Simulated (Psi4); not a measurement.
**CH2ClF (chlorofluoromethane), step by step**

We compute a geometry optimisation (PBE-D4/cc-pVTZ), then the harmonic vibrations, then a single-point energy (SCS-MP2/aug-cc-pVDZ), then the excited states (TDA-PBE/cc-pVTZ) of CH2ClF (chlorofluoromethane). 

The calculation is run with Psi4 1.11.

**What was measured.**

From NIST CCCBDB, for the gas: dipole moment 1.82 D.

The results are compared with them further down.

### 1 The molecule

CH2ClF has 5 atoms, charge 0, and is taken as a singlet. SMILES: `FCCl`. All atoms were displaced at random from a relaxed shape. The run starts from this shape.

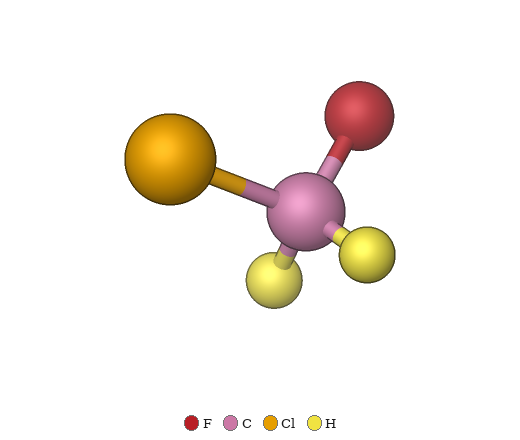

The structure, seen from a chosen angle (fluorine red, carbon pink, chlorine amber, hydrogen yellow).

### 2 A geometry optimisation at PBE-D4/cc-pVTZ (density fitting) (run 1)

Contents of input.in:

```
memory 1600 MB

molecule molecule1 {
  F     -0.974473     0.564574     0.708453
  C      0.073571     0.063076     0.052051
  Cl    -0.439987    -1.217525    -1.005873
  H      0.817310    -0.253816     0.675052
  H      0.445363     0.873896    -0.591824
}

set basis cc-pVTZ
set geom_maxiter 60

opt("pbe-d4")
print_variables()
```

Command:

```sh
$ psi4 input.in input.out -n 1
```

input.out:

```text
[...]
  Running in c1 symmetry.
[...]
  Nuclear repulsion =  103.414566285486188
[...]
  Multiplicity = 1
[...]
  Nalpha       = 17
  Nbeta        = 17
[...]
    Number of basis functions: 122
[...]
   @DF-RKS iter   1:  -598.93540885197024   -8.54869e-03   4.57951e-03 ADIIS/DIIS
[...]
   @DF-RKS iter   7:  -599.08347648965980   -6.13909e-12   4.35806e-09 DIIS
[...]
    Orbital Energies [Eh]
    ---------------------
    Doubly Occupied:
       1A   -100.703163     2A    -24.274731     3A    -10.027146
       4A     -9.187538     5A     -7.012910     6A     -7.002608
       7A     -7.001776     8A     -1.128126     9A     -0.787159
      10A     -0.622496    11A     -0.477225    12A     -0.471673
      13A     -0.439175    14A     -0.332889    15A     -0.331827
      16A     -0.286396    17A     -0.269775
[...]
  @DF-RKS Final Energy:  -599.08347648965980
   => Energetics <=
    Nuclear Repulsion Energy =            100.3824129438737032
    One-Electron Energy =               -1026.6519807022202713
    Two-Electron Energy =                 371.6768354833374133
    DFT Exchange-Correlation Energy =     -44.4885434717312620
    Empirical Dispersion Energy =          -0.0022007429193712
    VV10 Nonlocal Energy =                  0.0000000000000000
    Total Energy =                       -599.0834764896598017
[...]
 Multipole Moments:
 ------------------------------------------------------------------------------------
     Multipole            Electronic (a.u.)      Nuclear  (a.u.)        Total (a.u.)
 ------------------------------------------------------------------------------------
 L = 1.  Multiply by 2.5417464519 to convert [e a0] to [Debye]
 Dipole X            :         -1.9295495            2.5479479            0.6183985
 Dipole Y            :         -0.8984769            1.1829650            0.2844882
 Dipole Z            :         -0.2496582            0.3265057            0.0768475
 Magnitude           :                                                    0.6850224
[...]
  -Total Gradient:
     Atom            X                  Y                   Z
    ------   -----------------  -----------------  -----------------
       1       -0.000078907447     0.000061535080     0.000104986919
       2        0.000102651519    -0.000217432079    -0.000292733062
       3        0.000036015114     0.000032811437     0.000087632862
       4       -0.000041106818     0.000008041898    -0.000006128699
       5        0.000026396091     0.000064945412     0.000049223090
[...]
```

On the terminal:

```text
Optimizer: Optimization complete!
```

Run time: 29 s. Hardware: 1 thread of Intel Xeon 6975P-C (Granite Rapids), shared host; peak memory 0.78 GiB.

Steps, from the record of the run:

| step | energy from the first frame kept (eV) | largest force (eV/Å) |
| --- | --- | --- |
| 0 | 0.0000 | 3.3157 |
| 1 | -0.1924 | 0.8107 |
| 2 | -0.2024 | 0.2354 |
| 3 | -0.2035 | 0.0996 |
| 4 | -0.2036 | 0.0532 |
| 5 | -0.2037 | 0.0195 |

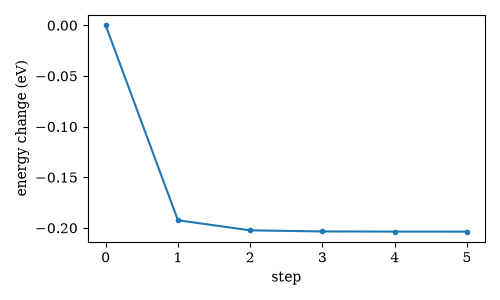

Energy along the run.

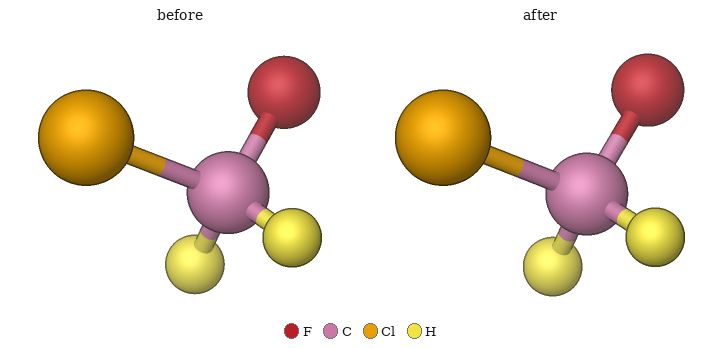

Before and after, at one scale.

After the run. Bond lengths: F1–C2 1.369 Å, C2–Cl3 1.793 Å, C2–H4 1.096 Å, C2–H5 1.096 Å. Angles: F1–C2–Cl3 110.7°, F1–C2–H4 109.4°, F1–C2–H5 109.4°, Cl3–C2–H4 107.2°, Cl3–C2–H5 107.3°, H4–C2–H5 112.8°.

### 3 Vibrational wavenumbers at PBE-D4/cc-pVTZ (density fitting) (run 2)

Contents of input.in:

```
memory 1600 mb

molecule geom {
  0 1
  F     -0.988951     0.586003     0.753129
  C      0.074055     0.111300     0.032756
  Cl    -0.433126    -1.245921    -1.024032
  H      0.834569    -0.278436     0.719137
  H      0.457182     0.905632    -0.618281
}

set {
  reference                  rks
  t                          298.15
  rotational_symmetry_number 1
}

e_tot, wfn = frequency("pbe-d4/cc-pVTZ", return_wfn=True)
print_variables()
```

Command:

```sh
$ psi4 input.in input.out -n 1
```

input.out:

```text
[...]
  Running in c1 symmetry.
[...]
  Nuclear repulsion =  100.382387843167251
[...]
  Multiplicity = 1
[...]
  Nalpha       = 17
  Nbeta        = 17
[...]
    Number of basis functions: 122
[...]
   @DF-RKS iter   1:  -598.96093455565506   -1.35731e-01   4.24719e-03 DIIS/ADIIS
[...]
   @DF-RKS iter  12:  -599.08347464609972   -1.93268e-12   1.10852e-09 DIIS
[...]
  @DF-RKS Final Energy:  -599.08347464609972
   => Energetics <=
    Nuclear Repulsion Energy =            100.3728013544712780
    One-Electron Energy =               -1026.6338468513765747
    Two-Electron Energy =                 371.6675120702470849
    DFT Exchange-Correlation Energy =     -44.4877404498357834
    Empirical Dispersion Energy =          -0.0022007696057193
    VV10 Nonlocal Energy =                  0.0000000000000000
    Total Energy =                       -599.0834746460997167
[...]
  -Total Gradient:
     Atom            X                  Y                   Z
    ------   -----------------  -----------------  -----------------
       1       -0.000062719267     0.000004829202     0.000195070088
       2       -0.000467098546    -0.000386243002    -0.000375931842
       3        0.000034827927     0.000090667735     0.000042214147
       4        0.000343947167    -0.000259799555     0.000589835897
       5        0.000196088761     0.000500416816    -0.000508215250
[...]
  ==> Harmonic Vibrational Analysis <==
[...]
  Freq [cm^-1]                 368.2543            715.2821            971.7900
[...]
  IR activ [km/mol]             0.8887             98.1874              0.2549
[...]
  Freq [cm^-1]                1050.1724           1207.5650           1316.6268
[...]
  IR activ [km/mol]            163.2135             1.9333             26.8235
[...]
  Freq [cm^-1]                1445.6649           3000.8111           3074.8047
[...]
  IR activ [km/mol]             0.1610             24.0588             11.0295
[...]
  Total E_0, Enthalpy at 0 [K]                                                         -599.05351637 [Eh]
[...]
  Total H, Enthalpy at  298.15 [K]                                                     -599.04918715 [Eh]
[...]
  Total G, Gibbs energy at  298.15 [K]                                                 -599.07927820 [Eh]
[...]
```

On the terminal:

```text
Warning: used thermodynamics relations inappropriate for low-frequency modes: ['368.2543']
```

It took 2.2 min on 1 thread of Intel Xeon 6975P-C (Granite Rapids), shared host; peak memory 0.79 GiB.

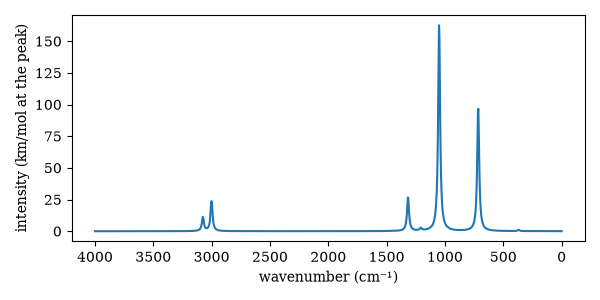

Harmonic infrared spectrum, unscaled, lines broadened by 10 cm⁻¹.

### 4 The energy at SCS-MP2/aug-cc-pVDZ (density fitting) (run 3)

Contents of ch2clf.in:

```
memory 1600 MB

molecule {
  F
  C 1 R2
  Cl 2 R3 1 A3
  H 2 R4 1 A4 3 D4
  H 2 R5 4 A5 1 D5

  R2 = 1.369037
  R3 = 1.793344
  A3 = 110.66475
  R4 = 1.096081
  A4 = 109.42253
  D4 = -117.94322
  R5 = 1.096175
  A5 = 112.77243
  D5 = 122.04207
  units angstrom
  symmetry c1
}

set basis aug-cc-pVDZ
set reference rhf
set freeze_core true

e_tot, wfn = energy("scs-mp2", return_wfn=True)
```

Command:

```sh
$ psi4 -i ch2clf.in -o ch2clf.out -n 1
```

ch2clf.out:

```text
[...]
  Running in c1 symmetry.
[...]
  Nuclear repulsion =  100.382381199974517
[...]
  Multiplicity = 1
[...]
  Nalpha       = 17
  Nbeta        = 17
[...]
    Number of basis functions: 91
[...]
   @RHF iter   1:  -597.94547665131358   -4.70197e-01   2.88231e-03 ADIIS/DIIS
[...]
   @RHF iter  11:  -597.98214096459071   -7.50333e-12   6.17368e-09 DIIS
[...]
    Orbital Energies [Eh]
    ---------------------
    Doubly Occupied:
       1A   -104.844586     2A    -26.331633     3A    -11.402847
       4A    -10.571090     5A     -8.038731     6A     -8.035443
       7A     -8.035300     8A     -1.638024     9A     -1.144324
      10A     -0.935006    11A     -0.747852    12A     -0.732086
      13A     -0.698987    14A     -0.589163    15A     -0.541878
      16A     -0.470441    17A     -0.455444
[...]
  @RHF Final Energy:  -597.98214096459071
   => Energetics <=
    Nuclear Repulsion Energy =            100.3823811999745175
    One-Electron Energy =               -1026.3033704465567553
    Two-Electron Energy =                 327.9388482819915680
    Total Energy =                       -597.9821409645907124
[...]
 Multipole Moments:
 ------------------------------------------------------------------------------------
     Multipole            Electronic (a.u.)      Nuclear  (a.u.)        Total (a.u.)
 ------------------------------------------------------------------------------------
 L = 1.  Multiply by 2.5417464519 to convert [e a0] to [Debye]
 Dipole X            :          0.0005520           -0.0006484           -0.0000964
 Dipole Y            :         -1.7735048            2.4592926            0.6857878
 Dipole Z            :         -0.9262026            1.3963989            0.4701963
 Magnitude           :                                                    0.8314984
[...]
	SCS-MP2 Total Energy (a.u.)        :  -598.46828743437027
	SOS-MP2 Total Energy (a.u.)        :  -598.42497868146916
	SCSN-MP2 Total Energy (a.u.)       :  -598.21081117990900
[...]
	SOS-PI-MP2 Total Energy (a.u.)     :  -598.49878496761562
[...]
	MP2 Total Energy (a.u.)            :  -598.48109865402625
[...]
```

Run time: 5.1 s. Hardware: 1 thread of Intel Xeon 6975P-C (Granite Rapids), shared host; peak memory 0.48 GiB.

### 5 The vertical excitations at TDA-PBE/cc-pVTZ (density fitting, save jk yes) (run 4)

Contents of calc.in:

```
memory 1.6 GB

molecule {
  F     -0.988951     0.586003     0.753129
  C      0.074055     0.111300     0.032756
  Cl    -0.433126    -1.245921    -1.024032
  H      0.834569    -0.278436     0.719137
  H      0.457182     0.905632    -0.618281
  units angstrom
}

set basis cc-pVTZ
set reference rks
set save_jk true

from psi4.driver.procrouting.response.scf_response import tdscf_excitations
energy_value, wavefunction = energy('pbe', return_wfn=True)
states = tdscf_excitations(wavefunction, states=6, tda=True)
```

Command:

```sh
$ psi4 -n 1 calc.in calc.out
```

calc.out:

```text
[...]
  Running in c1 symmetry.
[...]
  Nuclear repulsion =  100.382387843167265
[...]
  Multiplicity = 1
[...]
  Nalpha       = 17
  Nbeta        = 17
[...]
    Number of basis functions: 122
[...]
   @DF-RKS iter   1:  -598.95873381281081   -1.35731e-01   4.24719e-03 DIIS/ADIIS
[...]
   @DF-RKS iter   9:  -599.08127574653031   -1.34156e-08   1.63709e-07 DIIS
[...]
    Orbital Energies [Eh]
    ---------------------
    Doubly Occupied:
       1A   -100.703164     2A    -24.274732     3A    -10.027146
       4A     -9.187538     5A     -7.012910     6A     -7.002608
       7A     -7.001777     8A     -1.128126     9A     -0.787159
      10A     -0.622497    11A     -0.477225    12A     -0.471674
      13A     -0.439175    14A     -0.332889    15A     -0.331827
      16A     -0.286396    17A     -0.269775
[...]
  @DF-RKS Final Energy:  -599.08127574653031
   => Energetics <=
    Nuclear Repulsion Energy =            100.3823878431672654
    One-Electron Energy =               -1026.6520480966382820
    Two-Electron Energy =                 371.6769356630861125
    DFT Exchange-Correlation Energy =     -44.4885511561454337
    Empirical Dispersion Energy =           0.0000000000000000
    VV10 Nonlocal Energy =                  0.0000000000000000
    Total Energy =                       -599.0812757465303093
[...]
 Multipole Moments:
 ------------------------------------------------------------------------------------
     Multipole            Electronic (a.u.)      Nuclear  (a.u.)        Total (a.u.)
 ------------------------------------------------------------------------------------
 L = 1.  Multiply by 2.5417464519 to convert [e a0] to [Debye]
 Dipole X            :         -1.9295588            2.5479480            0.6183891
 Dipole Y            :         -0.8984778            1.1829646            0.2844868
 Dipole Z            :         -0.2496568            0.3265055            0.0768487
 Magnitude           :                                                    0.6850136
[...]
**********                               WARNING                                **********
**********       The names of excited state variables changed between 1.5       **********
[...]
                                    Excitation Energy         Total Energy        Oscillator Strength             Rotatory Strength
[...]
Excited State    1 (1 A):   0.26097 au   174.59 nm f = 0.0025
[...]
Excited State    3 (1 A):   0.29883 au   152.47 nm f = 0.0013
[...]
Excited State    4 (1 A):   0.31535 au   144.48 nm f = 0.0036
[...]
Excited State    5 (1 A):   0.31782 au   143.36 nm f = 0.0077
[...]
Excited State    6 (1 A):   0.32096 au   141.96 nm f = 0.0001
[...]
```

Run time: 15 s. Hardware: 1 thread of Intel Xeon 6975P-C (Granite Rapids), shared host; peak memory 0.7 GiB.

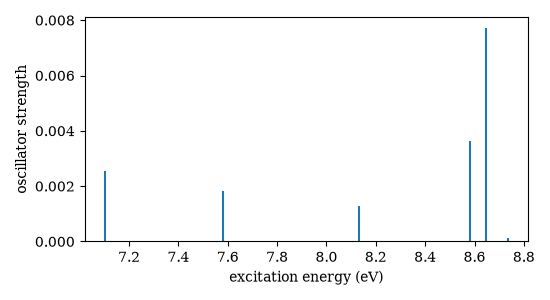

Vertical excitations as sticks.

The roots found:

| excited state | energy (eV) | strength | label |
| --- | --- | --- | --- |
| 1 | 7.101 | 0.0025 | A 1 |
| 2 | 7.580 | 0.0018 | A 1 |
| 3 | 8.131 | 0.0013 | A 1 |
| 4 | 8.581 | 0.0037 | A 1 |
| 5 | 8.648 | 0.0077 | A 1 |
| 6 | 8.734 | 0.0001 | A 1 |

### 6 Results

| quantity | value |
| --- | --- |
| run 1, PBE-D4/cc-pVTZ: total energy at the end | -599.08348 Eh |
| run 1, PBE-D4/cc-pVTZ: dipole moment | 1.74 D |
| run 1, PBE-D4/cc-pVTZ: HOMO energy | -7.34 eV |
| run 1, PBE-D4/cc-pVTZ: LUMO energy | -0.62 eV |
| run 1, PBE-D4/cc-pVTZ: HOMO–LUMO gap | 6.72 eV |
| run 1, PBE-D4/cc-pVTZ: dispersion energy | -5.78 kJ/mol |
| run 2, PBE-D4/cc-pVTZ: lowest harmonic wavenumber | 368 cm⁻¹ |
| run 2, PBE-D4/cc-pVTZ: highest harmonic wavenumber | 3075 cm⁻¹ |
| run 2, PBE-D4/cc-pVTZ: zero-point energy | 78.7 kJ/mol |
| run 2, PBE-D4/cc-pVTZ: ideal-gas entropy at 298.15 K (symmetry number 1 as used) | 63.3 cal/(mol K) |
| run 3, SCS-MP2/aug-cc-pVDZ: total energy | -598.46829 Eh |
| run 3, SCS-MP2/aug-cc-pVDZ: HOMO energy (Hartree–Fock orbitals) | -12.39 eV |
| run 3, SCS-MP2/aug-cc-pVDZ: LUMO energy (Hartree–Fock orbitals) | 0.93 eV |
| run 3, SCS-MP2/aug-cc-pVDZ: HOMO–LUMO gap (Hartree–Fock orbitals) | 13.32 eV |
| run 3, SCS-MP2/aug-cc-pVDZ: correlation energy (7 core orbitals frozen) | -486.1 mEh |
| run 4, TDA-PBE/cc-pVTZ: ground-state or mean-field energy | -599.08128 Eh |
| run 4, TDA-PBE/cc-pVTZ: dipole moment (PBE Kohn–Sham density) | 1.74 D |
| run 4, TDA-PBE/cc-pVTZ: HOMO energy (PBE Kohn–Sham orbitals) | -7.34 eV |
| run 4, TDA-PBE/cc-pVTZ: LUMO energy (PBE Kohn–Sham orbitals) | -0.62 eV |
| run 4, TDA-PBE/cc-pVTZ: HOMO–LUMO gap (PBE Kohn–Sham orbitals) | 6.72 eV |
| run 4, TDA-PBE/cc-pVTZ: lowest excitation energy | 7.10 eV |

The optimisation (run 1, PBE-D4/cc-pVTZ) took 6 steps and changed the energy by -0.204 eV. All 9 modes (run 2, PBE-D4/cc-pVTZ) are real, so the shape is a minimum at this level. At PBE-D4/cc-pVTZ: Experiment gives 1.82 D for the dipole moment (NIST CCCBDB), so the computed value is 0.08 D (4 %) too low. The basis has no diffuse functions, so Rydberg states are missing or pushed up, and the true lowest state may lie lower. Roots above 7.3 eV lie over the negative of the HOMO energy, where those of Rydberg kind are poorly described; valence roots are less touched.
